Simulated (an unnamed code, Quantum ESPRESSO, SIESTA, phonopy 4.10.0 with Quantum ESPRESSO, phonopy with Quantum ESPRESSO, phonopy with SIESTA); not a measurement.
The system is NaCl, space group Fm-3m.

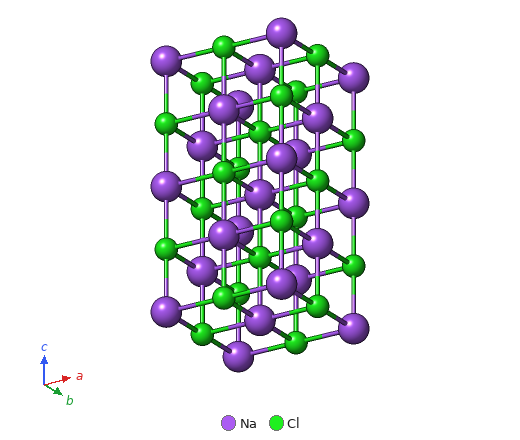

The structure (sodium purple, chlorine green). 1×1×2 conventional cells are drawn. Some periodic images of atoms are drawn too.

```
CELL_PARAMETERS angstrom
-2.80496 0.00000 2.80496
0.00000 2.80496 2.80496
-2.80496 2.80496 0.00000
ATOMIC_POSITIONS crystal
Na 0.00000 0.00000 0.00000
Cl 0.50000 0.50000 0.50000
```

Level of theory: DFT PBEsol, plane waves, GBRV ultrasoft pseudopotentials, in phonopy 4.10.0 with Quantum ESPRESSO 7.5. Settings: X PBEsol, P GBRV ultrasoft, cutoff 45 Ry, smearing width 0.002 Ry, 6×6×6 k-mesh, own relaxed cell on, 1×1×1 supercell, displacement 0.02 Å, n displaced cells 2.

No LO-TO term; unit eigenvectors of the mass-weighted matrix.

The database entry behind the starting cell differs from later determinations by our own check (an axis about 0.4 % short against later determinations), so it need not match the best structure at ambient conditions.

**Question.** Predict the vibrational modes at Γ.

2 atoms give 6 modes, of which three are translations at zero and 3 are optical. In the optical mode the centre of mass rests, so Na takes the share M(Cl)/(M(Na) + M(Cl)) = 61 % of the kinetic energy. The highest mode in this list at Γ, 166.9 cm⁻¹, has its largest share on Na (61 % of the kinetic energy).

The modes at Γ (shares of kinetic energy by element, %):

```
mode  frequency (cm⁻¹)  symmetry  Na %  Cl %
   1               0.0       T1u    39    61
   2               0.0       T1u    39    61
   3               0.0       T1u    39    61
   4             166.9       T1u    61    39
   5             166.9       T1u    61    39
   6             166.9       T1u    61    39
```

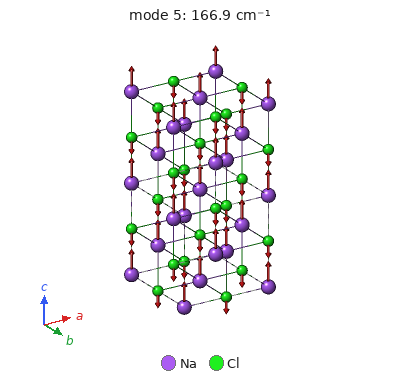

Displacement patterns of mode 5 at Γ; arrows are exaggerated. 1×1×2 conventional cells are drawn.

The run (Quantum ESPRESSO, forces on displaced supercells, PBEsol, NaCl, 2 atoms, k-mesh 6×6×6, supercell 1×1×1) took 22 s on 2 threads of Arm Neoverse V1, shared host.

[Host names and launcher messages were left out of these logs when they were recorded.]

[Logs are printed without paths, hosts, clocks, repeated set-up lines and the standing remarks that a program may print on its own settings, such as how far it seeks lower states.]

[Hosts, paths, dates, database ids (printed as entryN), source tags and the programs' standing remarks are cut or masked in the printed files.]
